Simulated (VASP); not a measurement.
# NiTe2 (Melonite): magnetic orders, part 3 of 4

Is NiTe2 (Melonite) a ferromagnet or an antiferromagnet at this level? The start is a cell from a database of measured crystal structures.

VASP 6.6.1, plane waves and PAW; the level of theory is named at each step.

Still holding for the runs below: The k-mesh is coarse for a metal. A U on the itinerant d states of such a compound is hard to justify; it moves the bands at the Fermi level.

So far, largest spin moment in the PAW sphere (μB): step 2 (magnetic order, 3 atoms, start order ferro, PBE, DFT+U, from parallel moments) 0.662; step 3 (magnetic order, 6 atoms, start order antiferro q=(0,1/2,1/2)) 0.562.

The database entry behind the starting cell differs from later determinations by our own check (c about 0.7 % long), so it need not match the best structure at ambient conditions.

## Step 5: Magnetic order, 6 atoms, start order antiferro q=(0,1/2,0)

Level of this step: PBE, DFT+U (Ni d 6 eV), spin-polarised, from moments of both signs; plane waves and PAW (Ni, Te) (VASP).

Contents of INCAR:

```
SYSTEM = NiTe2
PREC = Accurate
ENCUT = 350
EDIFF = 1E-06
NELM = 150
ISMEAR = -1
SIGMA = 0.1
LREAL = .FALSE.
ALGO = Normal
GGA = PE
NBANDS = 31
ISPIN = 2
MAGMOM = 2 -2 0 0 0 0
LDAU = .TRUE.
LDAUTYPE = 2
LDAUL = 2 -1
LDAUU = 6 0
LDAUJ = 0 0
LDAUPRINT = 1
LASPH = .TRUE.
LMAXMIX = 4
LORBIT = 11
LWAVE = .FALSE.
LCHARG = .FALSE.
KPAR = 4
AMIX = 0.2
BMIX = 1E-04
AMIX_MAG = 0.8
BMIX_MAG = 1E-04
```

Contents of POSCAR:

```
NiTe2
1.0
    3.8610000000      0.0000000000      0.0000000000
   -3.8610000000      6.6874481680      0.0000000000
    0.0000000000      0.0000000000      5.2970000000
Ni Te
2 4
Direct
    0.0000000000      0.0000000000      0.0000000000
    0.0000000000      0.5000000000      0.0000000000
    0.3333333333      0.3333333334      0.2500000000
    0.3333333333      0.8333333333      0.2500000000
    0.6666666667      0.1666666666      0.7500000000
    0.6666666667      0.6666666666      0.7500000000
```

Contents of KPOINTS:

```
Automatic mesh
0
Gamma
8 4 6
0 0 0
```

Potentials, in the order of the species: Ni and Te (PBE family, release 64).

The run is started by

```console
mpirun -np 4 vasp_std
```

Log:

```text
[... set-up lines as in an earlier step ...]
 entering main loop
       N       E                     dE             d eps       ncg     rms          rms(c)
DAV:   1     0.241562912545E+03    0.24156E+03   -0.14007E+04  8192   0.978E+02
DAV:   2     0.298963025795E+01   -0.23857E+03   -0.22903E+03  8906   0.247E+02
DAV:   3    -0.161598562531E+02   -0.19149E+02   -0.18712E+02  9637   0.849E+01
DAV:   4    -0.166590680703E+02   -0.49921E+00   -0.49833E+00 10012   0.140E+01
[...]
DAV:  41    -0.178531576761E+02   -0.30113E-05   -0.98315E-05 11709   0.139E-01    0.383E-03
DAV:  42    -0.178531597758E+02   -0.20996E-05   -0.59257E-06  9537   0.218E-02    0.284E-03
DAV:  43    -0.178531599614E+02   -0.18564E-06   -0.27919E-07  5233   0.715E-03
   1 F= -.17853160E+02 E0= -.17798466E+02  d E =-.109387E+00  mag=    -0.0000
```

It took 2.1 min on 4 MPI ranks of AMD EPYC 9R45, shared host; peak memory 1.4 GiB; 7.6 min of CPU time.

Parts of OUTCAR (step 5):

```text
  Total       -0.1833317      0.0265960     -0.1597793      0.0000000      0.2580902      0.0000000
  in kB       -2.1476228      0.3115563     -1.8717204      0.0000000      3.0233740      0.0000000
  external PRESSURE =      -1.2359290 kB  Pullay stress =       0.0000000 kB

 POSITION                                       TOTAL-FORCE (eV/Angst)
 -----------------------------------------------------------------------------------
      0.00000      0.00000      0.00000         0.000000      0.000000      0.000000
     -1.93050      3.34372      0.00000        -0.000000      0.000000      0.000000
     -0.00000      2.22915      1.32425         0.000000      0.045347     -0.041930
     -1.93050      5.57287      1.32425         0.000000      0.045347     -0.041930
      1.93050      1.11457      3.97275        -0.000000     -0.045347      0.041930
      0.00000      4.45830      3.97275        -0.000000     -0.045347      0.041930
 -----------------------------------------------------------------------------------
    total drift:                               -0.000000      0.000000     -0.000000

  FREE ENERGIE OF THE ION-ELECTRON SYSTEM (eV)
  ---------------------------------------------------
  free  energy   TOTEN  =       -17.8531599614 eV

  energy  without entropy=      -17.7437726935  energy(sigma->0) =      -17.79846633

 magnetization (x)
# of ion       s       p       d       tot
------------------------------------------
    1        0.002  -0.000   0.472   0.474
    2       -0.002   0.000  -0.472  -0.474
    3        0.000  -0.008   0.001  -0.007
    4       -0.000   0.008  -0.001   0.007
    5       -0.000   0.008  -0.001   0.007
    6        0.000  -0.008   0.001  -0.007
--------------------------------------------------
tot          0.000   0.000   0.000   0.000

[... 3 further parts left out ...]
[key lines of the parts left out:]
E-fermi :   7.9139
```

The largest moment at the end is 0.47 μB, and the moments of the cell sum to 0.00 μB.

## Step 6: Spin-orbit coupling, axis [0.0, 0.0, 1.0]

This step: PBE, DFT+U (Ni d 6 eV), spin-orbit coupling, spin-polarised from a ferromagnetic start; plane waves and PAW (Ni, Te) (VASP 6.6.1).

System of this step: NiTe2 (Melonite). Symmetry: P-3m1, No. 164, trigonal system. Conventional cell: a = 3.861 Å, b = 3.861 Å, c = 5.297 Å, α = 90.00°, β = 90.00°, γ = 120.00°. Ni has 6 Te at 2.59 Å nearest. Nearest to Te lie 3 Ni at 2.59 Å. Farther neighbours and most contacts between anions are not listed.

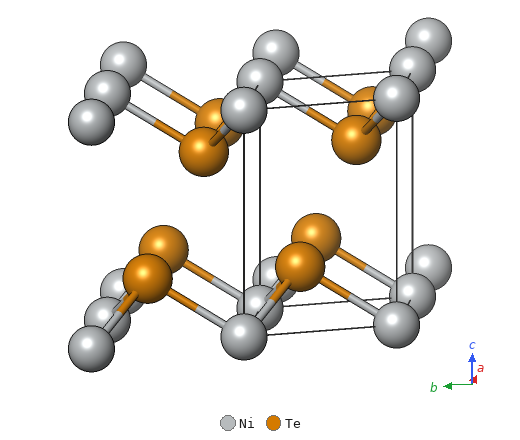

The cell of this step (nickel light grey, tellurium orange). Bonds to atoms that aren't drawn are left out. 2×2×1 cells are drawn. Some periodic images of atoms are drawn too.

SAXIS turns the moments; symmetry is off, so that every direction uses the same k-points.

Contents of INCAR:

```
SYSTEM = NiTe2
PREC = Accurate
ENCUT = 350
EDIFF = 1E-07
NELM = 150
ISMEAR = -1
SIGMA = 0.1
LREAL = .FALSE.
ALGO = Normal
GGA = PE
LNONCOLLINEAR = .TRUE.
MAGMOM = 0 0 0.662 0 0 -0.067 0 0 -0.067
NBANDS = 34
GGA_COMPAT = .FALSE.
LASPH = .TRUE.
LSORBIT = .TRUE.
LORBMOM = .TRUE.
ISYM = -1
LDAU = .TRUE.
LDAUTYPE = 2
LDAUL = 2 -1
LDAUU = 6 0
LDAUJ = 0 0
LDAUPRINT = 1
LMAXMIX = 4
LORBIT = 11
LWAVE = .FALSE.
LCHARG = .FALSE.
KPAR = 4
AMIX = 0.2
BMIX = 1E-04
AMIX_MAG = 0.8
BMIX_MAG = 1E-04
SAXIS = 0 0 1
ISIF = 0
```

Contents of POSCAR:

```
NiTe2
1.0
    3.8610000000      0.0000000000      0.0000000000
   -1.9305000000      3.3437240840      0.0000000000
    0.0000000000      0.0000000000      5.2970000000
Ni Te
1 2
Direct
    0.0000000000      0.0000000000      0.0000000000
    0.3333333333      0.6666666667      0.2500000000
    0.6666666667      0.3333333333      0.7500000000
```

Contents of KPOINTS:

```
Automatic mesh
0
Gamma
6 6 4
0 0 0
```

The run is started by

```console
mpirun -np 4 vasp_ncl
```

Log:

```text
[... set-up lines as in an earlier step ...]
 entering main loop
       N       E                     dE             d eps       ncg     rms          rms(c)
DAV:   1     0.119851546820E+03    0.11985E+03   -0.68942E+03  9800   0.892E+02
DAV:   2     0.857578347922E+00   -0.11899E+03   -0.11308E+03 10680   0.230E+02
DAV:   3    -0.893818948375E+01   -0.97958E+01   -0.95911E+01 11642   0.795E+01
DAV:   4    -0.919175232832E+01   -0.25356E+00   -0.25311E+00 11720   0.130E+01
DAV:   5    -0.919951047895E+01   -0.77582E-02   -0.77575E-02 12334   0.234E+00    0.111E+01
DAV:   6    -0.912938050556E+01    0.70130E-01   -0.19868E-01 11298   0.750E+00    0.794E+00
DAV:   7    -0.914041104139E+01   -0.11031E-01   -0.29166E-01 13914   0.713E+00    0.382E+00
DAV:   8    -0.915226822991E+01   -0.11857E-01   -0.22063E-01 11600   0.981E+00    0.266E+00
DAV:   9    -0.917171694675E+01   -0.19449E-01   -0.37829E-02 14030   0.294E+00    0.126E+00
DAV:  10    -0.918048083975E+01   -0.87639E-02   -0.26720E-02 14212   0.254E+00    0.556E-01
[... 130 further cycles ...]
DAV: 141    -0.921047769807E+01   -0.12488E-06   -0.16054E-05  9804   0.370E-02    0.399E-03
DAV: 142    -0.921047613983E+01    0.15582E-05   -0.16731E-05  9796   0.377E-02    0.347E-03
DAV: 143    -0.921047606844E+01    0.71390E-07   -0.21872E-06  9846   0.140E-02    0.317E-03
DAV: 144    -0.921047601429E+01    0.54147E-07   -0.50947E-06  9794   0.206E-02    0.286E-03
DAV: 145    -0.921047625860E+01   -0.24431E-06   -0.58996E-06  9798   0.224E-02    0.303E-03
DAV: 146    -0.921047756648E+01   -0.13079E-05   -0.16889E-05  9796   0.390E-02    0.463E-03
DAV: 147    -0.921047633556E+01    0.12309E-05   -0.11264E-05  9802   0.318E-02    0.293E-03
DAV: 148    -0.921047605159E+01    0.28397E-06   -0.75210E-06  9800   0.257E-02    0.246E-03
DAV: 149    -0.921047632486E+01   -0.27328E-06   -0.29382E-06  9828   0.160E-02    0.263E-03
DAV: 150    -0.921047641788E+01   -0.93010E-07   -0.20759E-07 10544   0.420E-03
   1 F= -.92104764E+01 E0= -.91893094E+01  d E =-.423339E-01  mag=    -0.0046     0.0018     0.4644
```

Run time: 7.6 min. Hardware: 4 MPI ranks; peak memory 1.7 GiB; 27 min of CPU time.

OUTCAR, selected parts (step 6):

```text
   k-points           NKPTS =    144   k-points in BZ     NKDIM =    144   number of bands    NBANDS=     34

   NELECT =      22.0000    total number of electrons

atom =   1  type =  1  l = 2

 onsite density matrix

spin component  1

  0.9293 -0.0000 -0.0000  0.0204  0.0000      0.0000 -0.0002  0.0000 -0.0000 -0.0012
 -0.0000  0.9170 -0.0000 -0.0000  0.0204      0.0002  0.0000 -0.0000 -0.0020 -0.0000
 -0.0000 -0.0000  0.9425  0.0000  0.0000     -0.0000  0.0000 -0.0000  0.0000 -0.0000
  0.0204 -0.0000  0.0000  0.9171 -0.0000      0.0000  0.0020 -0.0000 -0.0000 -0.0001
  0.0000  0.0204  0.0000 -0.0000  0.9293      0.0012  0.0000  0.0000  0.0001  0.0000

spin component  2

 -0.0005  0.0041 -0.0024  0.0007  0.0034     -0.0037 -0.0001  0.0000 -0.0038  0.0001
 -0.0045 -0.0011  0.0000 -0.0069  0.0008      0.0002 -0.0074 -0.0051 -0.0002 -0.0042
 -0.0009 -0.0000 -0.0000  0.0000 -0.0000      0.0000 -0.0000 -0.0000  0.0000  0.0009
  0.0008 -0.0071  0.0051 -0.0011 -0.0044      0.0048  0.0002 -0.0000  0.0066 -0.0002
  0.0035  0.0007 -0.0000  0.0041 -0.0005     -0.0001  0.0044  0.0024  0.0001  0.0032

spin component  3

 -0.0005 -0.0045 -0.0009  0.0008  0.0035      0.0037 -0.0002 -0.0000 -0.0048  0.0001
  0.0041 -0.0011 -0.0000 -0.0071  0.0007      0.0001  0.0074  0.0000 -0.0002 -0.0044
 -0.0024  0.0000 -0.0000  0.0051 -0.0000     -0.0000  0.0051  0.0000  0.0000 -0.0024
  0.0007 -0.0069  0.0000 -0.0011  0.0041      0.0038  0.0002 -0.0000 -0.0066 -0.0001
  0.0034  0.0008 -0.0000 -0.0044 -0.0005     -0.0001  0.0042 -0.0009  0.0002 -0.0032

spin component  4

  0.8195  0.0001  0.0001  0.1735 -0.0001      0.0000 -0.0362  0.0000 -0.0000  0.0211
  0.0001  0.6943  0.0000 -0.0001  0.1735      0.0362  0.0000 -0.0001 -0.0593 -0.0000
  0.0001  0.0000  0.9403 -0.0001 -0.0000     -0.0000  0.0001 -0.0000  0.0000 -0.0001
  0.1735 -0.0001 -0.0001  0.6943  0.0001      0.0000  0.0593 -0.0000 -0.0000 -0.0362
 -0.0001  0.1735 -0.0000  0.0001  0.8196     -0.0211  0.0000  0.0001  0.0362 -0.0000

 occupancies and eigenvectors

  o =  0.4907  v =  0.0179 -0.0003 -0.0000  0.0245 -0.0037  0.0429  0.5796 -0.0001 -0.0628 -0.3962      0.0000  0.0271 -0.0000  0.0053  0.0160 -0.3964  0.0637  0.0003  0.5799 -0.0436
  o =  0.6529  v = -0.0023 -0.0000 -0.0252  0.0032  0.0000 -0.3886  0.2071  0.0000  0.5311 -0.1517      0.0000  0.0032  0.0098  0.0000 -0.0023  0.1522  0.5316  0.0000 -0.2082 -0.3889
  o =  0.9008  v = -0.4027 -0.0096  0.0000  0.5801  0.0071  0.0018  0.0011 -0.0198 -0.0026 -0.0008      0.0000 -0.5812 -0.0000 -0.0007  0.4036 -0.0008  0.0026  0.0002  0.0010 -0.0018
  o =  0.9029  v =  0.4449 -0.0086  0.0002 -0.5501  0.0066 -0.0022 -0.0042  0.0000  0.0030 -0.0256      0.0000 -0.5486 -0.0001 -0.0005  0.4440 -0.0239  0.0031  0.0002 -0.0066 -0.0018
  o =  0.9401  v =  0.1219  0.0004  0.0161  0.1012  0.0005 -0.0105  0.0073  0.9740 -0.0076  0.0102      0.0000 -0.1013  0.0115  0.0001 -0.1220 -0.0099 -0.0093  0.0019 -0.0069 -0.0137
  o =  0.9403  v =  0.0053 -0.0020 -0.4787  0.0044 -0.0025  0.4627 -0.1257  0.0311  0.3273 -0.1777      0.0000 -0.0021 -0.1836  0.0000 -0.0025  0.1772  0.3267 -0.0098  0.1252  0.4622
  o =  0.9418  v = -0.0523 -0.0028 -0.0000 -0.0124 -0.0066 -0.0359 -0.3957 -0.0001 -0.0246 -0.5820      0.0000 -0.0141  0.0000 -0.0011 -0.0549 -0.5818  0.0240  0.0039 -0.3954  0.0355
  o =  0.9436  v = -0.0027 -0.0009 -0.7103 -0.0027 -0.0010 -0.2344 -0.1271  0.0017 -0.1884 -0.1584      0.0000 -0.0040  0.4811  0.0001 -0.0045  0.1591 -0.1885 -0.0024  0.1281 -0.2345
  o =  0.9450  v = -0.5739 -0.0011 -0.0010 -0.3953 -0.0010  0.0033 -0.0005  0.2233  0.0021 -0.0014      0.0000  0.3857  0.0003  0.0004  0.5618 -0.0012 -0.0026  0.0001 -0.0003 -0.0039
  o =  0.9451  v = -0.5409  0.0015  0.0038 -0.4400  0.0018  0.0032  0.0538 -0.0025  0.0027  0.0262      0.0000 -0.4483 -0.0020 -0.0000 -0.5532  0.0233  0.0029 -0.0002  0.0515  0.0034

 E-fermi :   7.9119

 k-point     1 :       0.0000    0.0000    0.0000
  band No.  band energies     occupation
    ...
     13       4.6393      1.00000
     14       5.0456      1.00000
     15       5.1717      1.00000
     16       5.8616      1.00000
     17       7.8938      0.54504
     18       7.9729      0.35191
     19       8.1472      0.08678
     20       8.6329      0.00074
     21       8.6802      0.00046
     22       8.7694      0.00019
    ...

 k-point     2 :       0.1667    0.0000    0.0000
  band No.  band energies     occupation
    ...
     16       5.6828      1.00000
     17       6.0860      1.00000
     18       6.3681      1.00000
     19       6.9573      0.99993
     20       7.2525      0.99863
     21       7.9185      0.48349
     22       8.4986      0.00282
     23       9.3078      0.00000
     24       9.7037      0.00000
     25      10.0864      0.00000
    ...

 POSITION                                       TOTAL-FORCE (eV/Angst)
 -----------------------------------------------------------------------------------
      0.00000      0.00000      0.00000        -0.000113     -0.000615     -0.000133
     -0.00000      2.22915      1.32425        -0.000093      0.000295      0.111413
      1.93050      1.11457      3.97275         0.000207      0.000321     -0.111281
 -----------------------------------------------------------------------------------
    total drift:                               -0.000302     -0.001889      0.000621

  FREE ENERGIE OF THE ION-ELECTRON SYSTEM (eV)
  ---------------------------------------------------
  free  energy   TOTEN  =        -9.2104764179 eV

  energy  without entropy=       -9.1681424708  energy(sigma->0) =       -9.18930944

 orbital moment (x)

 # of ion     p       d       tot
 ----------------------------------------
  1        -0.000  -0.001  -0.001
  2         0.000   0.000   0.000
  3         0.000   0.000   0.000
 ----------------------------------------
            0.000  -0.001  -0.000

 orbital moment (y)

 # of ion     p       d       tot
 ----------------------------------------
  1         0.000   0.000   0.000
  2        -0.000  -0.000  -0.000
  3        -0.000   0.000  -0.000
 ----------------------------------------
           -0.000   0.000   0.000

 orbital moment (z)

 # of ion     p       d       tot
 ----------------------------------------
  1        -0.001   0.043   0.042
  2        -0.004  -0.000  -0.004
  3        -0.004  -0.000  -0.004
 ----------------------------------------
           -0.008   0.043   0.035

 Spin-Orbit-Coupling matrix elements
 Ion:    1  E_soc:     -0.0123712
 Ion:    2  E_soc:     -0.2402461
 Ion:    3  E_soc:     -0.2402292

 magnetization (x)
# of ion       s       p       d       tot
------------------------------------------
    1       -0.000   0.000  -0.006  -0.007
    2       -0.000   0.001  -0.000   0.001
    3       -0.000   0.001  -0.000   0.001
--------------------------------------------------
tot         -0.000   0.001  -0.006  -0.005

 magnetization (y)
# of ion       s       p       d       tot
------------------------------------------
    1        0.000  -0.000   0.003   0.003
    2        0.000  -0.000   0.000  -0.000
    3        0.000  -0.000   0.000  -0.000
--------------------------------------------------
tot          0.000  -0.001   0.003   0.002

 magnetization (z)
# of ion       s       p       d       tot
------------------------------------------
    1        0.003  -0.006   0.668   0.665
    2        0.006  -0.078   0.000  -0.072
    3        0.006  -0.078   0.000  -0.071
--------------------------------------------------
tot          0.016  -0.162   0.668   0.522

[... 4 parts as in an earlier step ...]

[... 8 further parts left out ...]
```

This step gave:

```
electronic cycles                                 : 150
electrons                                         : 22
free energy (TOTEN)                               : -9.210 eV
energy at zero smearing                           : -9.189 eV
Fermi energy                                      : 7.912 eV
moment of the cell, from the last line of the log : -0.004604, 0.001795, 0.4644 μB
```

Orbital moment by atom:

```csv
atom,x (μB),y (μB),z (μB),size
Ni1,-0.0010,0.0000,0.0420,0.0420
Te2,0.0000,0.0000,-0.0040,0.0040
Te3,0.0000,0.0000,-0.0040,0.0040
```

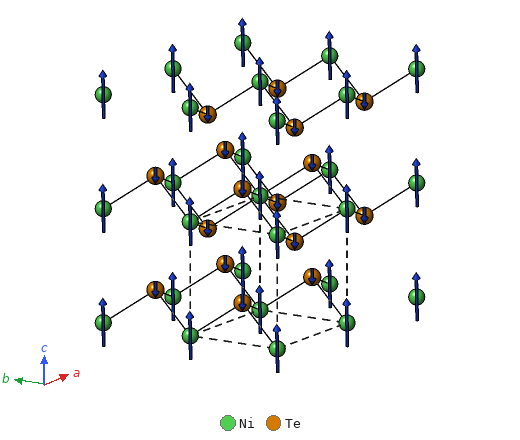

Orbital moment as arrows, the longest 0.0420 μB. Each arrow also spans its atom, so small moments look longer than they are. Bonds to atoms that aren't drawn are left out. 2×2×2 cells are drawn. Some periodic images of atoms are drawn too.

On-site spin-orbit energy by atom:

```csv
atom,on-site spin-orbit energy (eV)
Ni1,-0.012
Te2,-0.240
Te3,-0.240
```

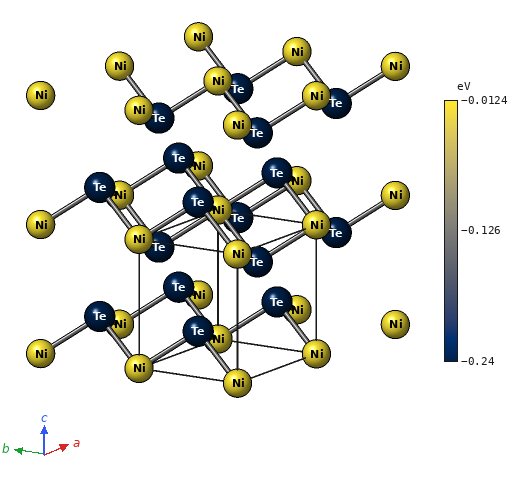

Atoms coloured by on-site spin-orbit energy. Bonds to atoms that aren't drawn are left out. 2×2×2 cells are drawn. Some periodic images of atoms are drawn too.

Force by atom:

```csv
atom,x (eV/Å),y (eV/Å),z (eV/Å),size
Ni1,0.000,-0.001,0.000,0.001
Te2,0.000,0.000,0.111,0.111
Te3,0.000,0.000,-0.111,0.111
```

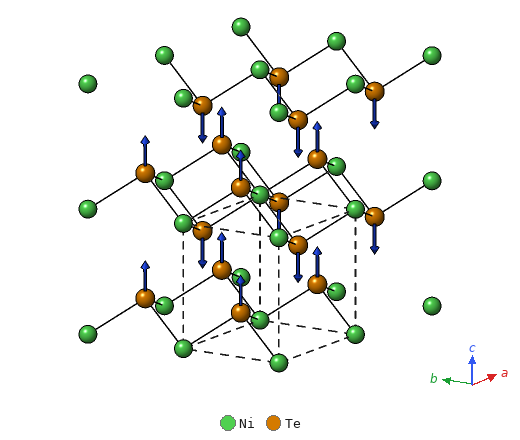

Force as arrows, the longest 0.111 eV/Å. Bonds to atoms that aren't drawn are left out. 2×2×2 cells are drawn. Some periodic images of atoms are drawn too.

Spin moments are printed in the frame of SAXIS, so no table in Cartesian axes is made from them.

Energy at zero smearing: -9.18931 eV.

(Continued in part 4 of 4.)

[Lines on the potential files, build, host, timing and source positions are cut from VASP's logs without a mark.]

[Logs are printed without paths, hosts, clocks, repeated set-up lines and the standing remarks that a program may print on its own settings, such as how far it seeks lower states.]

[Hosts, paths, dates, database ids (printed as entryN), source tags and the programs' standing remarks are cut or masked in the printed files.]

[Runs that stopped without an error message from VASP are left out.]

[In band tables of VASP the shares of atoms and orbitals are scaled to a sum of 1 inside the atoms' spheres.]
